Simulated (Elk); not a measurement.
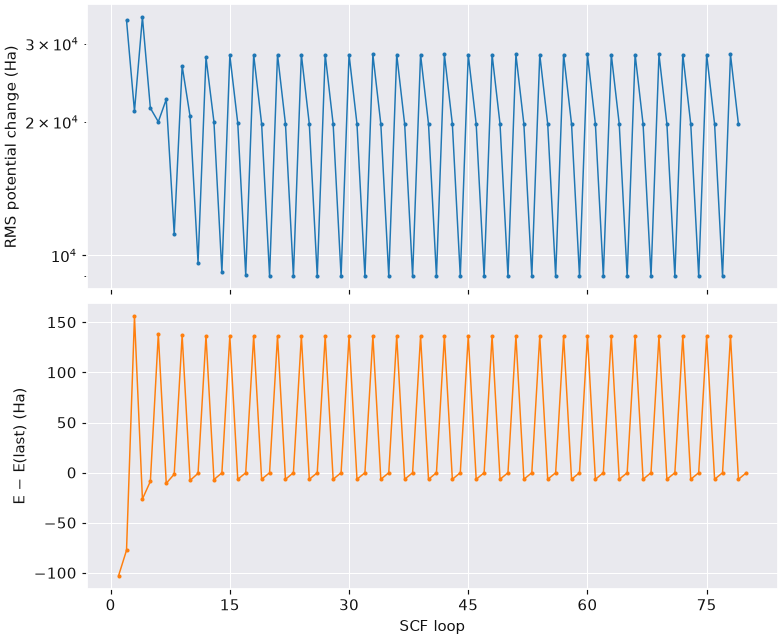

Convergence history. SCF loops of a calculation: RMS potential change, total energy less its last value. Gd (Im-3m, 1 atom in the cell); Elk, DFT, TB-mBJ exchange potential with LDA correlation, all-electron APW+lo, Dirac cores, scalar-relativistic bands; R·Gmax 8, smearing of 0.027 eV, 10×10×10 k-mesh, collinear spins. The target for the potential change is 0.6 Ha, and the program also tests an averaged energy change.

Not converged after 80 loops. The potential change never comes down: it stays between about 9 × 10³ and 3 × 10⁴. The potential change starts near 3 × 10⁴ and ends near 2 × 10⁴ Ha.

The Elk run behind this lasted 4.2 min of wall time on one thread of Intel Xeon 6975P-C (Granite Rapids). Launch command: `OMP_NUM_THREADS=1 elk`. The host was shared, so the time is rough.
